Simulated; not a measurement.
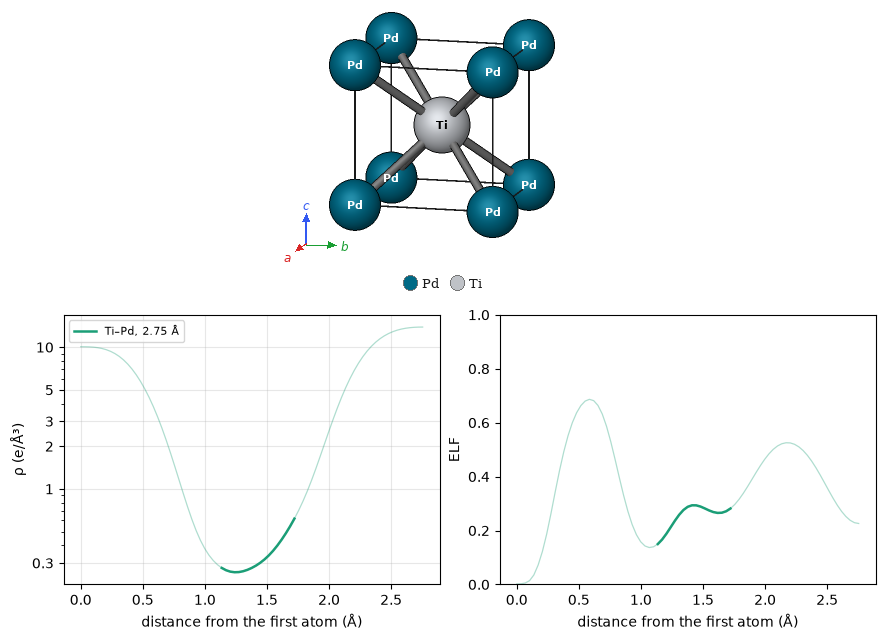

Figure. TiPd. Valence charge density (pseudo) and electron localisation function along straight lines between neighbouring atoms. Thin, pale parts lie inside the atomic spheres. The structure is drawn too.

Space group Pm-3m; computed pressure about −5 GPa in this cell.

These are results of Kohn-Sham DFT of a periodic cell, PBE0, spin-orbit coupling, built-in PAW, not measurements.

In a PAW calculation such maps are meaningful between the atoms, not at the nuclei.

```xyz
2
Lattice="3.1800 0.0000 0.0000 0.0000 3.1800 0.0000 0.0000 0.0000 3.1800" Properties=species:S:1:pos:R:3 pbc="T T T"
Pd    0.0000    0.0000    0.0000
Ti    1.5900    1.5900    1.5900
```

Q: What can be read from the curves?

A: Ti–Pd (2.75 Å): ρ is about 0.28 e/Å³ halfway; the ELF is about 0.30 at the midpoint (no shared electron pair shows on this line).

Cost: the PBE0 single point with spin-orbit coupling behind this (2 atoms in its input) took 41 s of wall time on 2 threads of Intel Xeon 6975P-C (Granite Rapids), with a peak memory of 0.99 GiB. The host was shared, so the time is rough. The program was a development build.
